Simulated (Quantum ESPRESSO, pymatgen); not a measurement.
# The cell of La₃In by six functionals, against the measured one

La₃In (space group Pm3̄m, No. 221), a = 5.085 Å, as measured (Journal of the Less-Common Metals 38, 137 (1974)). The cell and the atoms were relaxed at zero pressure with six functionals in Quantum ESPRESSO.

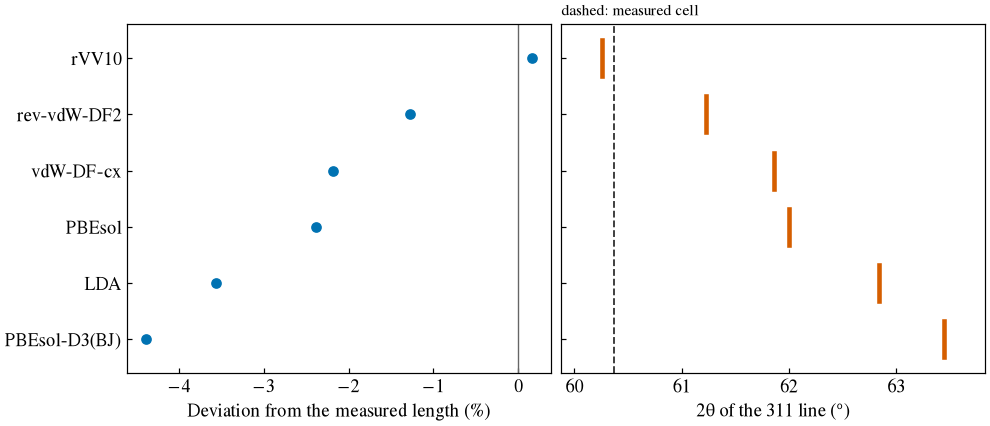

The volume deviates by −12.6 % with PBEsol-D3(BJ), the smallest cell, to +0.5 % with rVV10, the largest. The dispersion correction in PBEsol-D3(BJ) makes the cell's volume 6.0 % smaller than with PBEsol alone. In a powder pattern that matters: with Cu Kα radiation (1.5418 Å) the (311) line stands at 60.37° for the measured cell and between 60.26° and 63.45° for the computed ones, a smaller cell giving the larger angle. The computed cells leave out thermal expansion and zero-point motion, which usually make a real cell slightly larger; the temperature of the measurement isn't recorded.

| functional | a (Å) | volume (%) |
| --- | --- | --- |
| measured | 5.085 |  |
| PBEsol-D3(BJ) | 4.862 | −12.6 |
| LDA | 4.904 | −10.3 |
| PBEsol | 4.964 | −7.0 |
| vdW-DF-cx | 4.974 | −6.4 |
| rev-vdW-DF2 | 5.021 | −3.8 |
| rVV10 | 5.094 | +0.5 |

Wall times of the underlying runs (La3In), on shared hosts:

| program | run | level | atoms | k-mesh | cutoff | hardware | wall time |
| --- | --- | --- | --- | --- | --- | --- | --- |
| pymatgen | X-ray powder pattern | – | – | – | – | 4 threads of Arm Neoverse V2 | 1.7 s |
| Quantum ESPRESSO's pw.x | cell relaxation | PBEsol | 4 | 7×7×7 | 544.2 eV | 4 MPI ranks of Arm Neoverse V1 | 1.7 min |
| Quantum ESPRESSO's pw.x | cell relaxation | LDA | 4 | 7×7×7 | 544.2 eV | 4 MPI ranks of Arm Neoverse V1 | 2.1 min |
| Quantum ESPRESSO's pw.x | cell relaxation | PBEsol-D3(BJ) | 4 | 7×7×7 | 544.2 eV | 4 MPI ranks of Arm Neoverse V1 | 2.1 min |
| Quantum ESPRESSO's pw.x | cell relaxation | vdW-DF-cx | 4 | 7×7×7 | 544.2 eV | 4 MPI ranks of Arm Neoverse V1 | 2.4 min |
| Quantum ESPRESSO's pw.x | cell relaxation | rVV10 | 4 | 7×7×7 | 544.2 eV | 4 MPI ranks of Arm Neoverse V1 | 2 min |
| Quantum ESPRESSO's pw.x | cell relaxation | rev-vdW-DF2 | 4 | 7×7×7 | 544.2 eV | 4 MPI ranks of Arm Neoverse V1 | 2.4 min |

[This study's Quantum ESPRESSO runs used version 7.5.]
